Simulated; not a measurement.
# The substitutional impurity Sc_Si in SiC (P6_3mc) at charge −1, part 2 of 2

Aim: the structure, spin and electronic states of Sc_Si in SiC (P6_3mc) with charge −1. The model is a cell of 108 host atoms with 1 Si taken out and 1 Sc put in.

Plane-wave PAW DFT, r2SCAN; relaxation and single points of a defect supercell at fixed charge in a uniform background.

So far: Starting point; Relaxing the atoms, r2SCAN.

## (2) Relaxing the atoms, r2SCAN (continued)

Level of this step: plane-wave PAW DFT, r2SCAN; relaxation of all atoms of a defect supercell at fixed charge in a uniform background; PAW set soft_1.

Step by step:

| step | energy less that of the first step (eV) | largest force component (eV/Å) |
| --- | --- | --- |
| 1 | 0.0000 | 7.9778 |
| 2 | -4.8723 | 2.9881 |
| 3 | -6.1283 | 1.0737 |
| 4 | -6.1870 | 0.6871 |
| 5 | -6.2043 | 0.3846 |
| 6 | -6.2406 | 0.0596 |
| 7 | -6.2416 | 0.0253 |
| 8 | -6.2418 | 0.0121 |

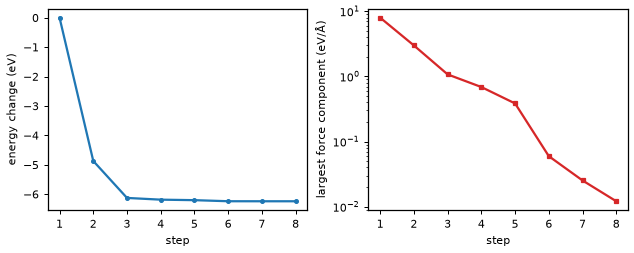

Energy and largest force along the relaxation.

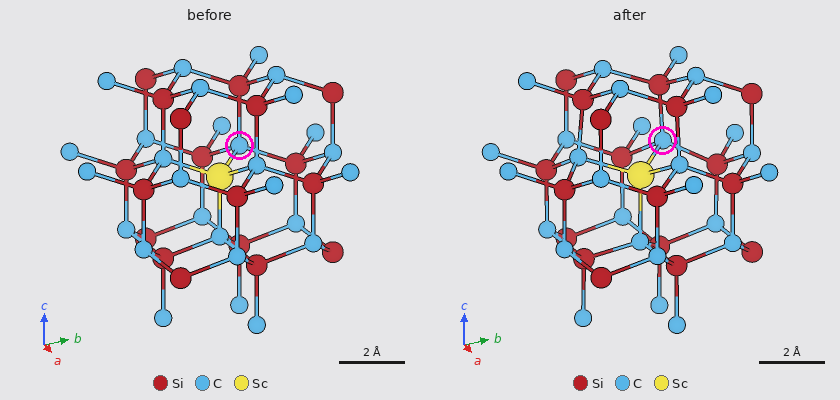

Before and after: the atoms that start within 5 Å of the centre. C71, which moves most, is ringed if it is among them.

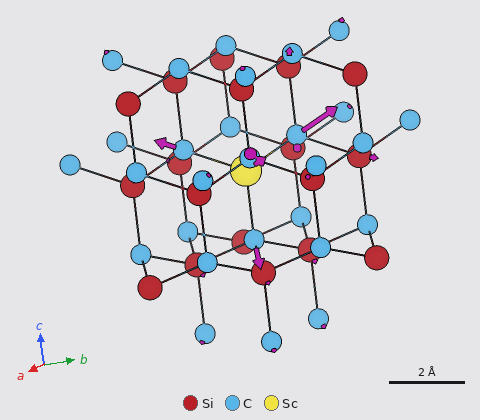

Displacements in the relaxation from the typed sites near the centre, exaggerated; the longest in the cell stands for 0.36 Å.

The atoms that moved most (Å, from the sites as typed, ahead of the random displacement):

| atom | dx | dy | dz | length |
| --- | --- | --- | --- | --- |
| C71 | -0.289 | 0.172 | 0.118 | 0.356 |
| C59 | 0.004 | -0.170 | 0.062 | 0.181 |
| C104 | -0.010 | 0.014 | -0.172 | 0.172 |
| C107 | 0.137 | 0.077 | 0.060 | 0.168 |
| Sc101 | -0.105 | 0.051 | 0.035 | 0.122 |
| Si77 | -0.021 | 0.065 | -0.016 | 0.070 |
| Si63 | -0.013 | 0.008 | 0.067 | 0.069 |
| Si65 | -0.067 | -0.008 | -0.015 | 0.069 |

The largest force component ends at 0.0121 eV/Å, within the tolerance of 0.02 eV/Å. The energy fell by 6.24 eV, counted from the randomly displaced start.

Neighbours of Sc101 at the end:

| atom | distance (Å) |
| --- | --- |
| C104 | 2.103 |
| C59 | 2.107 |
| C107 | 2.107 |
| C71 | 2.121 |
| Si65 | 3.042 |
| Si77 | 3.051 |
| Si63 | 3.053 |
| Si62 | 3.084 |
| Si53 | 3.087 |
| Si5 | 3.101 |
| Si51 | 3.101 |
| Si99 | 3.106 |

## (3) Single point on the relaxed structure

The relaxed structure is kept and the sampling changed to a 2×2×2 shifted mesh. This run also reports how far each state near the gap is spread, and the spin density at the nuclei.

The sampling is now a 2×2×2 shifted mesh.

qm1_M2.point/input.yaml

```yaml
crystal:
  checkpoint: "../qm1_M2.relax.run"
  host: checkpoint
total_charge: -1
basis:
  ecutwfc: 500
  xc_grid: 2
hamiltonian:
  xc: r2scan
  pseudopotentials: { kind: paw, paw: { folder: soft_1 } }
kpoints:
  mp_grid: { grid: [2, 2, 2], shift: [0.5, 0.5, 0.5] }
magnetization:
  spin_polarized: true
  initial_magnetization: 2
  spin_locking: { lock_magnetization: hard }
scf:
  occupations: { method: fermi_dirac, width: 0.01 }
  max_iter: 60
output:
  forces: true
  eigenvalues: true
  charged_corrections:
    epsilon: [7.09, 7.09, 7.35]
    static_epsilon: [10.43, 10.43, 10.95]
    defect_position: [0.666667, 0.666667, 0.499722]
  eigenstates: { localisation: true }
  populations: true
  efg: {}
  band_densities: [{ bands: [v1, v1] }, { bands: [c1, c1] }]
  write_density: true
  write_potential: true
  volumetric_format: npy
checkpoint:
  read: "../qm1_M2.relax.run"
  write: "../qm1_M2.point.run"
  compress: false
  write_wavefunctions: false
  write_every: 100000
```

The run is started by

```bash
$ dft run input.yaml --threads 4 --pin off --max-ram 15073MiB --backend cpu --events-out ev --progress --plain --runs-dir out
```

Numbers of over 12 decimals in the logs are rounded to 6 here.

The program printed:

```text
[...]
crystal.checkpoint: the structure is that of <dir>, a `relax` run, at its step 8: its result, under r2scan at a charge of -1 e; 108 atoms read, 0 with a starting moment; crystal.structure_sha256 for this input is
[...]
Crystal: 108 atoms, lattice volume = 1116.095 Å³
Basis set: ecut = 500 eV, 28399 PW (Γ), exchange–correlation on 144×144×240 points (8 copies of the dense FFT grid, shifted against one another)
Bands: 329, of which v1, the nominal top of the filled ones, is band 220 counted from 1 (219 counted from 0)
Symmetry: 1 space group operations
[...]
k-points: 4 of 8 (time reversal used)
[...]
Stability of the state it starts from, as read at its close in the collinear treatment: not read, because the mixer in use, unlike msr1, does not test its closes by its own steps (another_mixer); its run was given moments
Starting moments: Σ|m| = 2 μB on 108 of 108 sites; this step starts from the density that it was given
[...]
SCF iter  12: F=-49618.322035 eV  HF=-49618.322035 eV  |F-HF|=2.36e-9  |Δ(HF+E_count)|=  7.42e-10  Δρ=5.88e-7 (↑4.96e-7 ↓5.88e-7)  dr2=9.09e-9  dr2_τ=9.88e-11  dr2_m=6.00e-10  M=2.000 μB ∫|m|=2.101 μB  ethr=9.92e-12  ⟨swp⟩=8.0  Hψ=12834  notcnv=0
SCF 1 converged in 12 iterations: F = -49618.322035 eV  dr2 = 9.09e-9
[...]
this state was not tested for a lower state beside it, because the mixer in use, unlike msr1, does not test its closes by its own steps (another_mixer; see scf.mixing.algorithm and scf.lower_state_search)
SCF converged after 12 iterations
Magnetization: 2.0000 μB (221.0000 up, 219.0000 down)
Absolute magnetization: 2.1042 μB (∫|ρ↑−ρ↓|, with the PAW one-centre terms)
[...]
Per-site moments (μB) at R_I (Å): [(0.00165099, 0.775938), (0.00107965, 0.776123), (0.00316003, 0.776026), [... 105 left out ...]
Free energy (F): -49618.322035 eV
[...]
Internal energy: -49618.319587 eV  (E = F + TS)
E sigma→0 (E₀):  -49618.320811 eV
Entropy (-TS):   -0.002448 eV (-0.023 meV/atom)
Fermi energy:    11.037782 (↑ 12.141351, ↓ 9.779811) eV
[...]
--- Forces (eV/Å), atoms counted from 1 ---
  atom   1  Si     0.08644391    -0.04639102     0.05704206
  atom   2  Si    -0.06079623     0.04751591     0.01925590
  [... 2 atoms left out ...]
  atom   5  Si    -0.08014206    -0.02421732    -0.06915804
  [... 23 atoms left out ...]
  atom  29  Si     0.18610778    -0.02762552     0.08594106
  [... 23 atoms left out ...]
  atom  53  Si    -0.05114820     0.07588508    -0.06646152
  [... 5 atoms left out ...]
  atom  59  C     -0.07550093     0.14830021     0.02736621
  [... 11 atoms left out ...]
  atom  71  C     -0.17584239     0.07902088     0.02220919
  [... 17 atoms left out ...]
  atom  89  Si     0.13814387    -0.14451638     0.08198213
  [... 9 atoms left out ...]
  atom  99  Si     0.17298416    -0.06421259     0.12861432
  [... 1 atom left out ...]
  atom 101  Sc     0.24551560    -0.10819377     0.00682921
  [... 2 atoms left out ...]
  atom 104  C      0.07058267    -0.08042103    -0.11857225
  [... 2 atoms left out ...]
  atom 107  C     -0.13632483     0.02118799    -0.00091002
  [... 1 atom left out ...]
  max |Σ_I F_I| component: 5.36e-2 eV/Å
--- PAW observables at the nuclei: V_zz in 10²¹ V/m², potentials from the cell's mean, atoms counted from 1 ---
  [... 8 lines on atoms farther from the defect left out ...]
  atom   5  Si V_zz =    +1.174052   η = 0.4452   by run symmetry: allowed
            electrostatic potential = -1361.716590 V   contact ρ = 12850.547108 e/Å³   contact ρ_s (e/Å³): all electrons -0.012295, valence -0.010920
  [... 46 lines on atoms farther from the defect left out ...]
  atom  29  Si V_zz =    -1.462903   η = 0.2317   by run symmetry: allowed
[...]
atom  53  Si V_zz =    +1.199755   η = 0.4334   by run symmetry: allowed
[...]
atom  59  C  V_zz =    -1.599575   η = 0.0678   by run symmetry: allowed
[...]
atom  71  C  V_zz =    +1.953618   η = 0.0762   by run symmetry: allowed
[...]
atom  89  Si V_zz =    -1.517910   η = 0.2694   by run symmetry: allowed
[...]
atom  99  Si V_zz =    -1.009975   η = 0.5403   by run symmetry: allowed
[...]
atom 101  Sc V_zz =    -1.987637   η = 0.9335   by run symmetry: allowed
[...]
atom 104  C  V_zz =    -1.859757   η = 0.0791   by run symmetry: allowed
[...]
atom 107  C  V_zz =    -1.656172   η = 0.0667   by run symmetry: allowed
[...]
F Makov-Payne    = n/a  (the rows are of the electrons' constant alone; dft place-levels tells what screens the charge)
[...]
--- Band table (eV; the first three rows and the last of 8) ---
[...]
[... further k-points left out ...]
--- Löwdin populations: 108 sites ---
  site symbol       q [e]    m [muB]
     0     Si      2.9401     0.0077
     1     Si      2.9433     0.0050
  [... 2 atoms left out ...]
     4     Si      2.9565     0.0100
  [... 23 atoms left out ...]
    28     Si      2.9543     0.0170
  [... 23 atoms left out ...]
    52     Si      2.9573     0.0097
  [... 5 atoms left out ...]
    58      C      5.0080     0.0547
  [... 11 atoms left out ...]
    70      C      4.8480     0.5332
  [... 17 atoms left out ...]
    88     Si      2.9537     0.0171
  [... 9 atoms left out ...]
    98     Si      2.9648     0.0230
  [... 1 atom left out ...]
   100     Sc     10.0547     0.2072
  [... 2 atoms left out ...]
   103      C      5.0273     0.0104
  [... 2 atoms left out ...]
   106      C      5.0088     0.0451
  [... 1 atom left out ...]
  spilling = 0.010332 (of n_electrons = 440.000000)
--- Band densities, each state counted as filled ---
  window                                       electrons  max residual (eV)  cut levels
  bands: [v1, v1]                    1.000000 + 1.000000             3.6e-4           0
  bands: [c1, c1]                    1.000000 + 1.000000             1.8e-4           0
```

Wall time 10 min (4 threads of Arm Neoverse V1, shared host); peak memory 9.3 GiB.

Under r2SCAN at a 2×2×2 shifted mesh the largest force component on this structure is 0.25 eV/Å, so it isn't at rest in these settings.

From eigenstates.tsv, first k-point; energies on the run's zero. The participation number counts the atoms that a state is spread over, of 108; bands count from 0.

| spin | band | energy (eV) | occupation | participation | largest share on | share |
| --- | --- | --- | --- | --- | --- | --- |
| down | 213 | 8.883 | 1.00 | 72.3 | C56 | 0.04 |
| down | 214 | 8.992 | 1.00 | 66.7 | C104 | 0.05 |
| down | 215 | 9.034 | 1.00 | 66.0 | C59 | 0.05 |
| down | 216 | 9.119 | 1.00 | 48.9 | C104 | 0.09 |
| down | 217 | 9.208 | 1.00 | 37.0 | C107 | 0.11 |
| down | 218 | 9.454 | 1.00 | 14.2 | C104 | 0.15 |
| down | 219 | 10.063 | 0.00 | 6.0 | C71 | 0.36 |
| down | 220 | 12.221 | 0.00 | 78.3 | Sc101 | 0.06 |
| down | 221 | 12.299 | 0.00 | 93.3 | Sc101 | 0.03 |
| down | 222 | 12.553 | 0.00 | 85.1 | Sc101 | 0.04 |
| down | 223 | 12.598 | 0.00 | 83.1 | Sc101 | 0.05 |
| up | 215 | 8.978 | 1.00 | 68.5 | C59 | 0.03 |
| up | 216 | 9.086 | 1.00 | 54.7 | C104 | 0.07 |
| up | 217 | 9.158 | 1.00 | 41.5 | C107 | 0.11 |
| up | 218 | 9.273 | 1.00 | 18.3 | C59 | 0.12 |
| up | 219 | 9.376 | 1.00 | 15.6 | C104 | 0.17 |
| up | 220 | 12.113 | 0.94 | 62.8 | Sc101 | 0.07 |
| up | 221 | 12.252 | 0.00 | 91.6 | Sc101 | 0.04 |
| up | 222 | 12.487 | 0.00 | 78.5 | Sc101 | 0.03 |
| up | 223 | 12.537 | 0.00 | 77.1 | Sc101 | 0.06 |
| up | 224 | 12.733 | 0.00 | 77.5 | Sc101 | 0.06 |
| up | 225 | 13.181 | 0.00 | 29.4 | Sc101 | 0.16 |

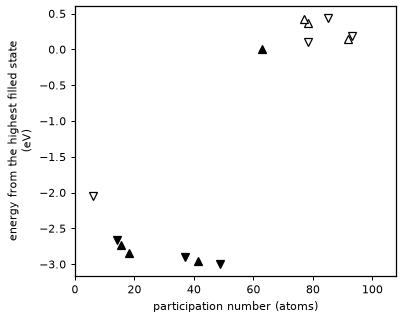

States next to the filling edge at the first k-point: energy against spread. Filled marks are occupied, open marks empty; triangles up and down are the spins.

Valence electrons by atom (Löwdin), nearest atoms first, with the excess over far atoms of the same element, which can also hold differences between inequivalent host sites (the log counts sites from 0):

| atom | distance from the centre (Å) | electrons | excess |
| --- | --- | --- | --- |
| Sc101 | 0.12 | 10.055 | - |
| C107 | 2.05 | 5.009 | 0.026 |
| C104 | 2.07 | 5.027 | 0.044 |
| C59 | 2.07 | 5.008 | 0.025 |
| C71 | 2.24 | 4.848 | -0.135 |
| Si29 | 3.06 | 2.954 | 0.004 |
| Si89 | 3.06 | 2.954 | 0.004 |
| Si5 | 3.09 | 2.957 | 0.006 |

The largest moments in the atoms' spheres: C71 0.31, Sc101 0.11, C47 0.06, C35 0.06, C69 0.04, C59 0.03 μB.

Contact couplings A = (2/3) μ0 ge μB gN μN ρs / (2S h), for each element's most abundant magnetic isotope:

| atom | isotope | distance from the centre (Å) | contact spin density (e/Å³) | A (MHz) |
| --- | --- | --- | --- | --- |
| Sc101 | 45Sc | 0.12 | 0.622 | 50.2 |
| C71 | 13C | 2.24 | 0.527 | 43.9 |
| C47 | 13C | 4.73 | 0.232 | 19.3 |
| C35 | 13C | 4.73 | 0.225 | 18.8 |
| C33 | 13C | 4.78 | 0.172 | 14.3 |
| C45 | 13C | 4.78 | 0.171 | 14.2 |
| C23 | 13C | 3.61 | 0.165 | 13.7 |
| C69 | 13C | 4.79 | 0.158 | 13.1 |
| C83 | 13C | 3.61 | 0.156 | 13.0 |
| Si77 | 29Si | 3.15 | -0.179 | 11.8 |

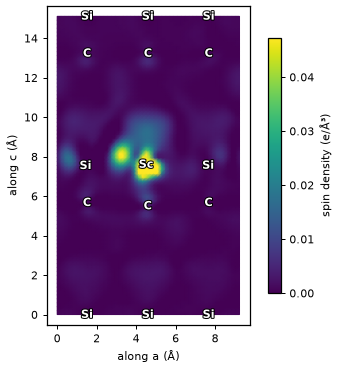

Spin density in the ac plane at fractional y = 0.667, through the centre, with atoms of Si and C and Sc within 0.45 Å of it.

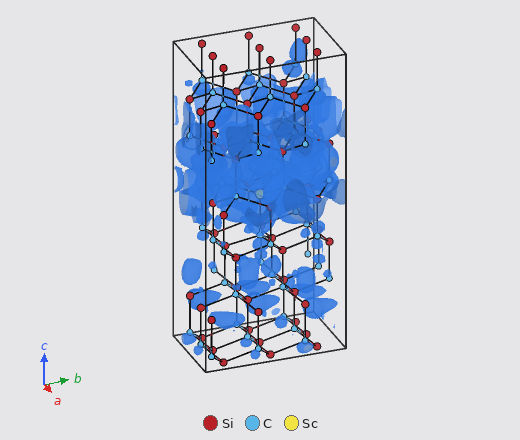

Surface of spin density = 0.0022 e/Å³, which holds about 70 % of the integral of its size.

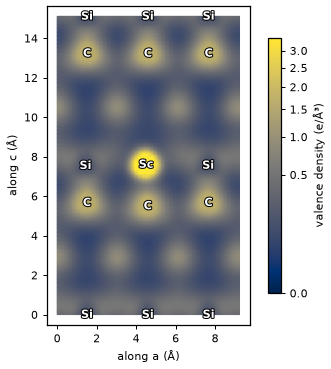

Valence density in the ac plane at fractional y = 0.667, through the centre, with atoms of Si and C and Sc within 0.45 Å of it. It is the smooth field of the valence electrons, not physical close to the nuclei. The colour scale is stretched toward low values.

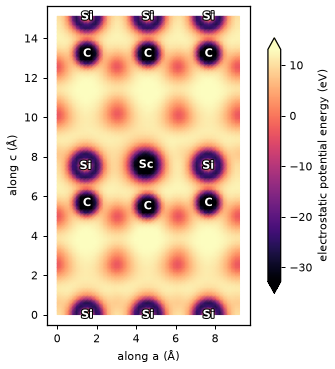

Electrostatic potential energy in the ac plane at fractional y = 0.667, through the centre, with atoms of Si and C and Sc within 0.45 Å of it. With pseudopotentials it is smooth inside the atoms' cores, unlike the true potential.

From the caveats of place-levels on the r2SCAN run of this state at a 2×2×2 shifted mesh, each cut to its opening words:

- charge −1 (2 μB): it parts from the run at its places by a charge that spreads by about 2.8 Å along one vector (1.4 Å or more is wide), by its potential at epsilon [7.09, 7.09, [...]
- charge −1 (2 μB): its alignment with the host at atomic sites is doubtful: the mean over the far sites moves by -0.0623 eV from their farther parts to their nearer, more than [...]
- charge −1 (2 μB): its sublattices stand up to 0.0113 Å off the host's, which by the two runs' forces adds about +0.02 eV to its energy against the host's, and moves the band [...]
- charge −1 (2 μB): its moments are held at its close (magnetization.spin_locking), by a field of 1.092 eV a Bohr magneton, and its energy and levels are of the state that this [...]
- charge −1 (2 μB): flagged: stability check not made

## (4) Outcome

| Quantity | Value |
| --- | --- |
| charge | −1 |
| total moment | 2.00 μB, locked in the input |
| energy over the lowest state of this charge, uncorrected | 2.39 eV |
| energy gained in the first finished relaxation of this state as set up | 6.24 eV, from the randomly displaced start |
| largest displacement from the ideal sites | 0.36 Å |
| neighbours of Sc101 | C 2.10, C 2.11, C 2.11, C 2.12, Si 3.04, Si 3.05, Si 3.05, Si 3.08, Si 3.09, Si 3.10, Si 3.10, Si 3.11 Å |
| move of Sc101 off its site | 0.12 Å |
| states at the filling edge | filled in part |

**Reading.** At charge −1 the cell relaxes by 6.24 eV from its start (a figure that depends in part on that start) in its first finished relaxation; after the last one (r2SCAN) atoms stand up to 0.36 Å from the ideal sites. place-levels (r2SCAN) holds charge −1 at 0 μB (lowest) and 2 μB (2.37 eV over the lowest), and puts (0/−1) at 0.36 eV above the valence top, with a gap of 2.37 eV. Another run of this charge, with another spin or start, lies 2.39 eV lower under r2SCAN at a 2×2×2 shifted mesh, so this is not the ground state. The energy fell by 6.242 eV from the randomly displaced start; against the sites as typed, C71 ends farthest off, by 0.36 Å. Under r2SCAN at a 2×2×2 shifted mesh, some levels at the filling edge are filled in part, under a smearing of 0.01 eV. What this leaves open: r2SCAN makes the gap too small and tends to spread out bound carriers; force components of up to 0.25 eV/Å remain in a run at the final settings.

[Logs are printed without paths, hosts, clocks, repeated set-up lines and the standing remarks that a program may print on its own settings, such as how far it seeks lower states.]

[Hosts, paths, dates, database ids (printed as entryN), source tags and the programs' standing remarks are cut or masked in the printed files.]

[A defect's name tells the site on which it was built; relaxed atoms can leave that site.]

[For some hosts the program warned that the k-mesh of the response run may be too coarse for force constants and the static dielectric constant; such warnings are not shown here.]
